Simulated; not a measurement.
**BP (F-43m): V_B, q = +1**

How does the lattice of BP (F-43m) respond to V_B at charge +1, and which states lie at the filling edge? The model is a cell of 54 host atoms with 1 B taken out.

Main program and level: unnamed code; plane-wave PAW DFT, r2SCAN; relaxation and single points of a defect supercell at fixed charge in a uniform background.

### Step 1. Starting point

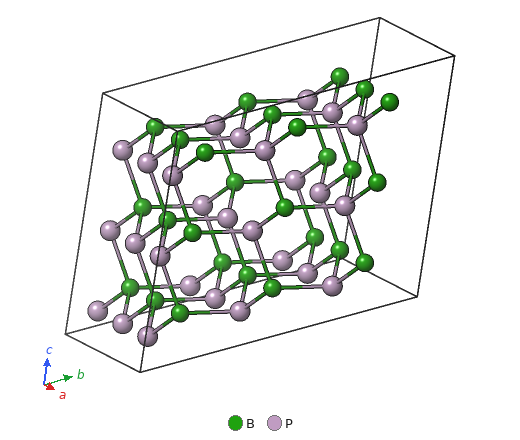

Start, viewed slightly off an axis; boron green, phosphorus pink.

The cell holds 53 atoms: 26 B and 27 P. Cell: a = 9.623 Å, b = 9.623 Å, c = 9.623 Å, α = 60.0°, β = 60.0°, γ = 60.0°. It derives from BP (space group F-43m). Nearest the centre at fractional (0.667, 0.333, 0.667): P22 at 1.96 Å, P24 at 1.96 Å, P40 at 1.96 Å, P28 at 1.96 Å, B52 at 3.21 Å, B41 at 3.21 Å, B35 at 3.21 Å, B29 at 3.21 Å. The cell carries charge +1.

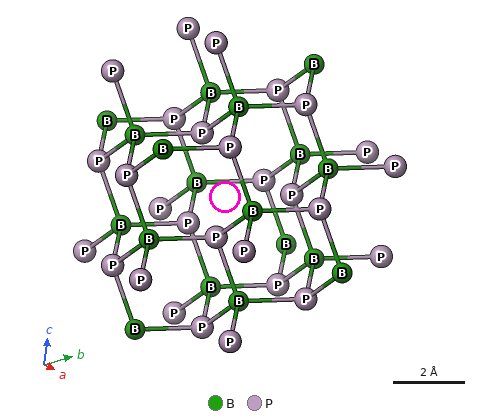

The atoms within 5 Å of the centre. A ring marks the centre wherever it is empty.

Known beforehand: the electronic dielectric constant, 9.31, and the static one, 9.42, computed on the host (DFPT, PBEsol, on the r2SCAN cell), and a cell off the functional's own equilibrium shifts the ionic part.

The cell's shortest repeat is 9.6 Å.

### Step 2. Relaxation, r2SCAN

Random displacements of about 0.05 Å break the site symmetry at the start, so that the relaxation can reach a distorted minimum if there is one. Forces are taken on a 2×2×2 shifted mesh. The cell holds 1 electron fewer than the neutral one, with a uniform background that keeps it neutral on the whole.

File qp1.relax/input.yaml:

```yaml
crystal:
  lattice:
    - [0.0, 6.80455623, 6.80455623]
    - [6.80455623, 0.0, 6.80455623]
    - [6.80455623, 6.80455623, 0.0]
  atoms:
    - { symbol: B, position: [0.0, 0.0, 0.0] }
    - { symbol: P, position: [0.25, 0.25, 0.25] }
    - { symbol: B, position: [0.0, 0.0, 0.33333333] }
    - { symbol: P, position: [0.25, 0.25, 0.58333333] }
    - { symbol: B, position: [0.0, 0.0, 0.66666667] }
    - { symbol: P, position: [0.25, 0.25, 0.91666667] }
    - { symbol: B, position: [0.0, 0.33333333, 0.0] }
    - { symbol: P, position: [0.25, 0.58333333, 0.25] }
    - { symbol: B, position: [0.0, 0.33333333, 0.33333333] }
    - { symbol: P, position: [0.25, 0.58333333, 0.58333333] }
    - { symbol: B, position: [0.0, 0.33333333, 0.66666667] }
    - { symbol: P, position: [0.25, 0.58333333, 0.91666667] }
    - { symbol: B, position: [0.0, 0.66666667, 0.0] }
    - { symbol: P, position: [0.25, 0.91666667, 0.25] }
    - { symbol: B, position: [0.0, 0.66666667, 0.33333333] }
    - { symbol: P, position: [0.25, 0.91666667, 0.58333333] }
    - { symbol: B, position: [0.0, 0.66666667, 0.66666667] }
    - { symbol: P, position: [0.25, 0.91666667, 0.91666667] }
    - { symbol: B, position: [0.33333333, 0.0, 0.0] }
    - { symbol: P, position: [0.58333333, 0.25, 0.25] }
    - { symbol: B, position: [0.33333333, 0.0, 0.33333333] }
    - { symbol: P, position: [0.58333333, 0.25, 0.58333333] }
    - { symbol: B, position: [0.33333333, 0.0, 0.66666667] }
    - { symbol: P, position: [0.58333333, 0.25, 0.91666667] }
    - { symbol: B, position: [0.33333333, 0.33333333, 0.0] }
    - { symbol: P, position: [0.58333333, 0.58333333, 0.25] }
    - { symbol: B, position: [0.33333333, 0.33333333, 0.33333333] }
    - { symbol: P, position: [0.58333333, 0.58333333, 0.58333333] }
    - { symbol: B, position: [0.33333333, 0.33333333, 0.66666667] }
    - { symbol: P, position: [0.58333333, 0.58333333, 0.91666667] }
    - { symbol: B, position: [0.33333333, 0.66666667, 0.0] }
    - { symbol: P, position: [0.58333333, 0.91666667, 0.25] }
    - { symbol: B, position: [0.33333333, 0.66666667, 0.33333333] }
    - { symbol: P, position: [0.58333333, 0.91666667, 0.58333333] }
    - { symbol: B, position: [0.33333333, 0.66666667, 0.66666667] }
    - { symbol: P, position: [0.58333333, 0.91666667, 0.91666667] }
    - { symbol: B, position: [0.66666667, 0.0, 0.0] }
    - { symbol: P, position: [0.91666667, 0.25, 0.25] }
    - { symbol: B, position: [0.66666667, 0.0, 0.33333333] }
    - { symbol: P, position: [0.91666667, 0.25, 0.58333333] }
    - { symbol: B, position: [0.66666667, 0.0, 0.66666667] }
    - { symbol: P, position: [0.91666667, 0.25, 0.91666667] }
    - { symbol: B, position: [0.66666667, 0.33333333, 0.0] }
    - { symbol: P, position: [0.91666667, 0.58333333, 0.25] }
    - { symbol: B, position: [0.66666667, 0.33333333, 0.33333333] }
    - { symbol: P, position: [0.91666667, 0.58333333, 0.58333333] }
    - { symbol: P, position: [0.91666667, 0.58333333, 0.91666667] }
    - { symbol: B, position: [0.66666667, 0.66666667, 0.0] }
    - { symbol: P, position: [0.91666667, 0.91666667, 0.25] }
    - { symbol: B, position: [0.66666667, 0.66666667, 0.33333333] }
    - { symbol: P, position: [0.91666667, 0.91666667, 0.58333333] }
    - { symbol: B, position: [0.66666667, 0.66666667, 0.66666667] }
    - { symbol: P, position: [0.91666667, 0.91666667, 0.91666667] }
  host:
    repeats: [3, 3, 3]
    atoms:
      - { symbol: B, position: [0.0, 0.0, 0.0] }
      - { symbol: P, position: [0.75, 0.75, 0.75] }
total_charge: 1
basis:
  ecutwfc: 500
  xc_grid: 2
hamiltonian:
  xc: r2scan
  pseudopotentials: { kind: paw, paw: { folder: soft_1 } }
kpoints:
  mp_grid: { grid: [2, 2, 2], shift: [0.5, 0.5, 0.5] }
scf:
  occupations: { method: fixed }
  max_iter: 80
output:
  forces: true
  charged_corrections:
    epsilon: 9.31
    static_epsilon: 9.42
    defect_position: [0.666667, 0.333333, 0.666667]
relax:
  f_tol: 0.02
  max_steps: 80
  random_displacement: { amplitude: 0.05, seed: 2560 }
checkpoint:
  write: "../qp1.relax.run"
  compress: false
  write_wavefunctions: true
  write_every: 100000
```

On the command line:

```console
$ dft run input.yaml --threads 4 --pin off --max-ram 7536MiB --backend cpu --events-out ev --progress --plain --runs-dir out
```

Numbers of over 12 decimals in the logs are rounded to 6 here.

Output:

```text
[... repeated set-up lines and file paths are left out, and long positions are rounded to six places ...]
Engine: dft, aarch64-unknown-linux-gnu
Pseudopotentials: kind: paw
Pseudopotential: B, paw, valence charge 3, recommended cutoff 500 eV (meta_gga), soft_1/B.paw
Pseudopotential: P, paw, valence charge 5, recommended cutoff 500 eV (meta_gga), soft_1/P.paw
Functional definition: r2SCAN
  parameter k0 = 0.174
  parameter k1 = 0.065
  parameter a1 = 4.9479
  exchange = r2scan_x(k0 = k0, k1 = k1, a1 = a1)
  correlation = r2scan_c
Crystal: 53 atoms, lattice volume = 630.129 Å³
Basis set: ecut = 500 eV, 16049 PW (Γ), exchange–correlation on 144×144×144 points (8 copies of the dense FFT grid, shifted against one another)
Bands: 159, of which v1, the nominal top of the filled ones, is band 106 counted from 1 (105 counted from 0)
Symmetry: 1 space group operations
k-points: 4 of 8 (time reversal used)
Non-local potential: B, projectors of the file, l = 0: 2, l = 1: 2, l = 2: 1
Non-local potential: P, projectors of the file, l = 0: 2, l = 1: 2, l = 2: 1
PAW form: soft (Blöchl's): semilocal exchange-correlation on the pseudo side does not see the compensation charge
PAW frozen core: B, regenerated for the run's functional (the file was generated under x = pbe(κ = 0.804, μ = 0.219515), c = pbe(β = 0.066725))
PAW frozen core: P, regenerated for the run's functional (the file was generated under x = pbe(κ = 0.804, μ = 0.219515), c = pbe(β = 0.066725))
PAW one-centre angular grid: B, 302 points (default); XC on 223 of its mesh's 2233 points in the sphere
PAW one-centre angular grid: P, 302 points (default); XC on 160 Gauss nodes
Initial density: superposition of atomic densities (chi_scale 0.1, normalization cell, long waves kept (reshape's long-wave potential 0.02 eV rms))
Initial wavefunctions: pseudopotential atomic-orbital guess
Functional: x = r2scan, c = r2scan; τ floored in thin density (d = 2e-4 eV/Å³)
SCF iter   1: F=—  HF=-24608.917698 eV  |F-HF|=—  |Δ(HF+E_count)|=         —  Δρ=8.55e-2  dr2=5.36e1  dr2_τ=5.51e0  ethr=3.10e-3  ⟨swp⟩=5.0  Hψ=2293  notcnv=0  defer=196
preconditioner: auto → Resta (q_TF=auto, 2.275 Å⁻¹)  ε∞=4.5  [insulator: Δε(μ)=0.199 eV  Ē_g=11.543 eV  n_scr=136 (ndim 8)  ℏωp=21.5 eV  f_vac=0.000  ε∞_Penn≈4.5]
SCF iter   2: F=—  HF=-24598.697297 eV  |F-HF|=—  |Δ(HF+E_count)|=    1.02e1  Δρ=4.14e-2  dr2=1.05e1  dr2_τ=2.48e-1  ethr=3.10e-3  ⟨swp⟩=3.0  Hψ=1107  notcnv=0  defer=204
SCF iter   3: F=—  HF=-24597.690756 eV  |F-HF|=—  |Δ(HF+E_count)|=    1.01e0  Δρ=9.32e-3  dr2=5.72e-1  dr2_τ=1.64e-2  ethr=3.10e-3  ⟨swp⟩=3.0  Hψ=1099  notcnv=0  defer=204
SCF iter   4: F=—  HF=-24597.719591 eV  |F-HF|=—  |Δ(HF+E_count)|=   2.88e-2  Δρ=1.40e-3  dr2=1.08e-2  dr2_τ=7.96e-4  ethr=2.70e-4  ⟨swp⟩=3.0  Hψ=887  notcnv=0  defer=204
SCF iter   5: F=—  HF=-24597.724302 eV  |F-HF|=—  |Δ(HF+E_count)|=   4.71e-3  Δρ=3.64e-4  dr2=1.43e-3  dr2_τ=6.44e-5  ethr=5.10e-6  ⟨swp⟩=4.0  Hψ=1170  notcnv=0  defer=204
SCF iter   6: F=—  HF=-24597.724155 eV  |F-HF|=—  |Δ(HF+E_count)|=   1.48e-4  Δρ=1.12e-4  dr2=1.61e-4  dr2_τ=5.06e-6  ethr=6.75e-7  ⟨swp⟩=2.0  Hψ=789  notcnv=0  defer=204
SCF iter   7: F=-24597.724147 eV  HF=-24597.724147 eV  |F-HF|=2.72e-7  |Δ(HF+E_count)|=   7.43e-6  Δρ=2.49e-5  dr2=3.72e-6  dr2_τ=2.47e-7  ethr=4.72e-9  ⟨swp⟩=3.8  Hψ=2463  notcnv=0
SCF 1 converged in 7 iterations: F = -24597.724147 eV  dr2 = 3.72e-6
  greatest PAW one-centre occupation: 0.781 electrons in one spin orbital (limit 2), on the P atom at site 21 (counted from 0), in its partial waves of l = 0
relax step   1: F+E_penalty+E_count = -24597.72414679 eV  Δ(F+E_penalty+E_count) = +0.000e0 eV  max|allowed force component| = 1.726e0 eV/Å  Δτ_max = 0.0000 Å  (7 SCF iters, dr2 threshold 1.00e-5 eV, accepted)
[... the SCF cycles and remarks between the steps are left out from here to the last step ...]
relax step   2: F+E_penalty+E_count = -24598.92119114 eV  Δ(F+E_penalty+E_count) = -1.197e0 eV  max|allowed force component| = 8.681e-1 eV/Å  Δτ_max = 0.1083 Å  (5 SCF iters, dr2 threshold 1.00e-4 eV, accepted)
relax step   3: F+E_penalty+E_count = -24599.27322368 eV  Δ(F+E_penalty+E_count) = -3.520e-1 eV  max|allowed force component| = 5.433e-2 eV/Å  Δτ_max = 0.0519 Å  (5 SCF iters, dr2 threshold 4.71e-5 eV, accepted)
relax step   4: F+E_penalty+E_count = -24599.27442071 eV  Δ(F+E_penalty+E_count) = -1.197e-3 eV  max|allowed force component| = 4.498e-2 eV/Å  Δτ_max = 0.0202 Å  (5 SCF iters, accepted)
relax step   5: F+E_penalty+E_count = -24599.27471618 eV  Δ(F+E_penalty+E_count) = -2.955e-4 eV  max|allowed force component| = 3.542e-2 eV/Å  Δτ_max = 0.0182 Å  (6 SCF iters, accepted)
relax step   6: F+E_penalty+E_count = -24599.27398461 eV  Δ(F+E_penalty+E_count) = +7.316e-4 eV  max|allowed force component| = 6.670e-2 eV/Å  Δτ_max = 0.0184 Å  (5 SCF iters, dr2 threshold 7.78e-7 eV, rejected (line search))
SCF iter   1: F=—  HF=-24599.274950 eV  |F-HF|=—  |Δ(HF+E_count)|=         —  Δρ=4.10e-4  dr2=1.03e-3  dr2_τ=6.57e-4  ethr=4.51e-6  ⟨swp⟩=6.0  Hψ=1314  notcnv=0  defer=204
SCF iter   2: F=—  HF=-24599.275606 eV  |F-HF|=—  |Δ(HF+E_count)|=   6.56e-4  Δρ=2.26e-4  dr2=2.17e-4  dr2_τ=2.53e-6  ethr=4.84e-7  ⟨swp⟩=2.0  Hψ=1023  notcnv=0  defer=204
SCF iter   3: F=—  HF=-24599.275637 eV  |F-HF|=—  |Δ(HF+E_count)|=   3.12e-5  Δρ=4.34e-5  dr2=8.18e-6  dr2_τ=2.82e-7  ethr=1.02e-7  ⟨swp⟩=2.5  Hψ=818  notcnv=0  defer=204
SCF iter   4: F=—  HF=-24599.275432 eV  |F-HF|=—  |Δ(HF+E_count)|=   2.05e-4  Δρ=9.04e-6  dr2=7.99e-7  dr2_τ=3.17e-8  ethr=3.86e-9  ⟨swp⟩=2.8  Hψ=848  notcnv=0  defer=202
SCF iter   5: F=-24599.275432 eV  HF=-24599.275432 eV  |F-HF|=2.47e-8  |Δ(HF+E_count)|=   2.14e-7  Δρ=3.15e-6  dr2=8.30e-8  dr2_τ=2.21e-9  ethr=4.72e-11  ⟨swp⟩=6.0  Hψ=2127  notcnv=0
SCF 7 converged in 5 iterations: F = -24599.275432 eV  dr2 = 8.30e-8
relax step   7: F+E_penalty+E_count = -24599.27543210 eV  Δ(F+E_penalty+E_count) = -7.159e-4 eV  max|allowed force component| = 1.665e-2 eV/Å  Δτ_max = 0.0090 Å  (5 SCF iters, accepted)
NSCF: frozen V_eff on 4 k-points
the band table was solved once a step of the walk had ended and its energy, with any forces and stress, was formed, with the checks that follow a solve (3944 applications of the Hamiltonian). They found nothing against the state; [...]
iter 1 solved again at ethr=3.92e-11 eV; its pass at ethr=3.10e-3 eV (dr2=8.32e-8 eV) is discarded
SCF iter   1: F=—  HF=-24599.275432 eV  |F-HF|=—  |Δ(HF+E_count)|=         —  Δρ=3.15e-6  dr2=8.31e-8  dr2_τ=2.21e-9  ethr=3.92e-11  ⟨swp⟩=1.0  Hψ=1768  notcnv=0
SCF iter   2: F=-24599.275432 eV  HF=-24599.275432 eV  |F-HF|=2.29e-8  |Δ(HF+E_count)|=   2.91e-8  Δρ=1.94e-6  dr2=2.46e-8  dr2_τ=3.31e-10  ethr=3.92e-11  ⟨swp⟩=5.0  Hψ=1619  notcnv=0
SCF 8 converged in 2 iterations: F = -24599.275432 eV  dr2 = 2.46e-8
NSCF: frozen V_eff on 4 k-points
the band table was solved once a step of the walk had ended and its energy, with any forces and stress, was formed, with the checks that follow a solve (2503 applications of the Hamiltonian). They found nothing against the state; [...]
SCF converged after 2 iterations
Free energy (F): -24599.275432 eV
Harris-Foulkes:  -24599.275432 eV  (|F-HF|=2.29e-8)
Internal energy: -24599.275432 eV  (E = F + TS)
E sigma→0 (E₀):  -24599.275432 eV
Fermi energy:    9.141856 eV
--- Per-component energies (eV) ---
  E_band       = 466.730732
  E_kinetic    = 3180.293430
  E_local      = -1720.895469  (includes V_loc(G=0)·N_el)
  E_nonlocal   = 1040.798371
  E_hartree    = 493.716307
  E_xc         = -2692.306842
  E_vxc        = -2878.661320  (∫ρ·V_xc dr)
  E_paw        = -17351.611232  (= ΣΔE_a)
  E_vpaw       = -273.019793  (= ΣTr[D̂ρ^β])
  E_aug_tail   = 0.000007  (compensation charges beyond the density's cutoff)
  E_vtau       = 130.783077  (kinetic-family band-sum trace: ∫τ·v_τ [+ j·A + Jᵃ·Aᵃ] dr)
  E_ewald      = -7546.337766
  E_core_change = -2.932238  (= ΣΔE_core)
  E_smearing   = -0.000000  (= −TS)
  E_closure    = 0.000000  (closes the sum)
  E_deformation_potential = 16.030914  (in the stress; not in F)
  Σ components = -24599.275432   (vs F -24599.275432, Δ=0.00e0)
--- Forces (eV/Å), atoms counted from 1 ---
  atom   1  B      0.00229532     0.00250212     0.00196029
  atom   2  P      0.00027888     0.00149293    -0.00528511
  [... 19 atoms left out ...]
  atom  22  P      0.00462381     0.00802299     0.01437483
  [... 1 atom left out ...]
  atom  24  P     -0.01593704    -0.01010091     0.00247794
  atom  25  B      0.00217256    -0.00010122     0.00241931
  [... 2 atoms left out ...]
  atom  28  P      0.00416242     0.00222373    -0.00742882
  atom  29  B     -0.00209794    -0.00157847    -0.00026618
  [... 5 atoms left out ...]
  atom  35  B     -0.00286090     0.00472553     0.00226988
  [... 4 atoms left out ...]
  atom  40  P      0.00722637    -0.01382192     0.00131591
  atom  41  B      0.00185652     0.00195015    -0.00225636
  [... 3 atoms left out ...]
  atom  45  B      0.00086177    -0.00022143    -0.00257373
  [... 6 atoms left out ...]
  atom  52  B     -0.00482099    -0.00102193    -0.00069828
  [... 1 atom left out ...]
  max |Σ_I F_I| component: 5.44e-3 eV/Å
--- Charged-cell corrections in eV (Makov–Payne, q = +1.000 e, ε = 9.420) ---
  F (periodic)     = -24599.275432  (uncorrected; the corrections below are reported, never added to it)
  E_corr1          = +0.257494  (monopole, q²α_M/2εL)
  F Makov-Payne    = -24599.017938  (F + E_corr1; no measured alignment; for a localised charge, not one spread in a band: unchecked)
  no potential alignment in this run, which stands beside a crystal: run the host's input off dft write-host-input, and read the two finished runs by dft place-levels (neither reads a slab, a wire or a sheet, whose cell leaves a vacuum)
--- Band table (eV) ---
  k-point 0: bands = ["-7.0555", "-6.0363", "-5.4034", "-5.4029", [... 151 left out ...] "15.0100", "15.3891", "15.3895", "15.3906"]
  k-point 1: bands = ["-6.7174", "-6.3705", "-6.0160", "-5.7202", [... 151 left out ...] "15.3223", "15.4053", "15.4408", "15.4788"]
  [... further k-points left out ...]
--- Relaxed structure (7 steps of the walk, 6 accepted, 0 SCFs on fresh bases) ---
  F+E_penalty+E_count = -24599.27543210 eV   max|allowed force component| = 1.665e-2 eV/Å
  atoms:
    - { symbol: B, position: [0.000356, -0.000214, 0.000715] }
    - { symbol: P, position: [0.251374, 0.248823, 0.251676] }
    [... 19 atoms left out ...]
    - { symbol: P, position: [0.578985, 0.244940, 0.579362] }
    [... 1 atom left out ...]
    - { symbol: P, position: [0.581104, 0.247107, 0.926343] }
    - { symbol: B, position: [0.334159, 0.334065, -0.001696] }
    [... 2 atoms left out ...]
    - { symbol: P, position: [0.581230, 0.591724, 0.581474] }
    - { symbol: B, position: [0.333375, 0.333961, 0.668378] }
    [... 5 atoms left out ...]
    - { symbol: B, position: [0.334161, 0.663881, 0.668466] }
    [... 4 atoms left out ...]
    - { symbol: P, position: [0.925909, 0.247030, 0.581519] }
    - { symbol: B, position: [0.668032, -0.000686, 0.668380] }
    [... 3 atoms left out ...]
    - { symbol: B, position: [0.668040, 0.333986, 0.333700] }
    [... 6 atoms left out ...]
    - { symbol: B, position: [0.668173, 0.664187, 0.668469] }
    [... 1 atom left out ...]
```

Wall time 2.9 min (4 threads of Arm Neoverse V1, shared host); peak memory 2.9 GiB.

The steps of the relaxation:

```
step  energy less that of the first step (eV)  largest force component (eV/Å)
   1                                   0.0000                          1.7256
   2                                  -1.1970                          0.8681
   3                                  -1.5491                          0.0543
   4                                  -1.5503                          0.0450
   5                                  -1.5506                          0.0354
   6                                  -1.5498                          0.0667
   7                                  -1.5513                          0.0167
```

Relaxation step 6 was tried and not accepted.

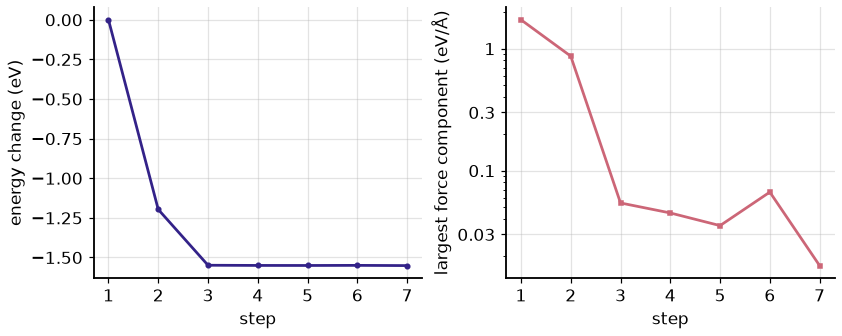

Energy and largest force along the relaxation.

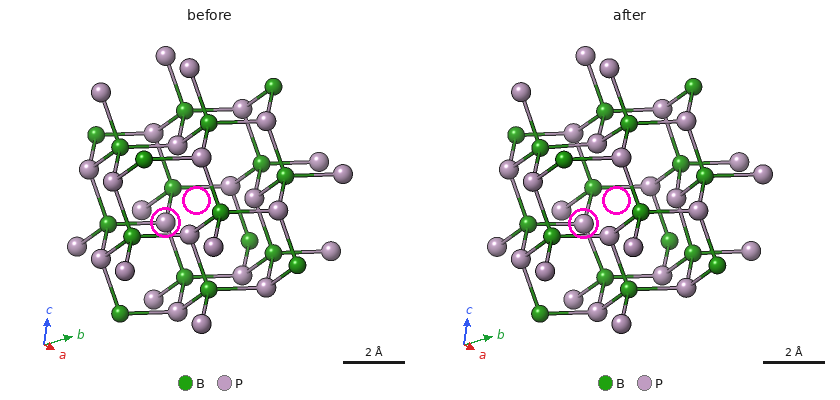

Before and after: the atoms that start within 5 Å of the centre. P22, which moves most, is ringed if it is among them. A ring with no atom in it marks the empty centre.

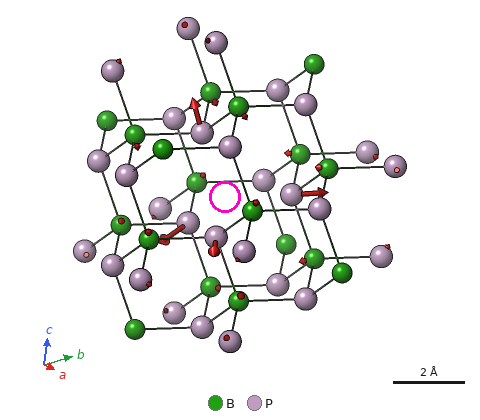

Displacements in the relaxation from the typed sites near the centre, exaggerated, the mean shift taken out; the longest in the cell stands for 0.11 Å. A ring marks the centre wherever it is empty.

The atoms that moved most (Å, from the sites as typed, ahead of the random displacement, the mean shift of all atoms taken out):

```
atom      dx      dy      dz  length
 P22  -0.064  -0.064  -0.064   0.111
 P24   0.043   0.043  -0.035   0.071
 P40  -0.035   0.043   0.042   0.070
 P28   0.042  -0.035   0.042   0.069
  B5   0.010  -0.009  -0.014   0.020
 B35  -0.009   0.010  -0.014   0.020
 B50  -0.014   0.010  -0.009   0.020
 B25  -0.009  -0.014   0.010   0.019
```

The largest force component ends at 0.0167 eV/Å, within the tolerance of 0.02 eV/Å. The energy fell by 1.55 eV, counted from the randomly displaced start.

The atoms nearest to the centre after the run:

```
atom  distance (Å)
 P28         2.030
 P40         2.037
 P24         2.040
 P22         2.069
 B50         3.189
 B35         3.190
  B9         3.192
 B45         3.194
 B25         3.196
 B29         3.196
  B5         3.197
 B37         3.199
 B41         3.200
 B52         3.200
 B11         3.203
 B43         3.205
```

(Continued in part 2 of 2.)

[Logs are printed without paths, hosts, clocks, repeated set-up lines and the standing remarks that a program may print on its own settings, such as how far it seeks lower states.]

[Hosts, paths, dates, database ids (printed as entryN), source tags and the programs' standing remarks are cut or masked in the printed files.]

[A defect's name tells the site on which it was built; relaxed atoms can leave that site.]

[For some hosts the program warned that the k-mesh of the response run may be too coarse for force constants and the static dielectric constant; such warnings are not shown here.]
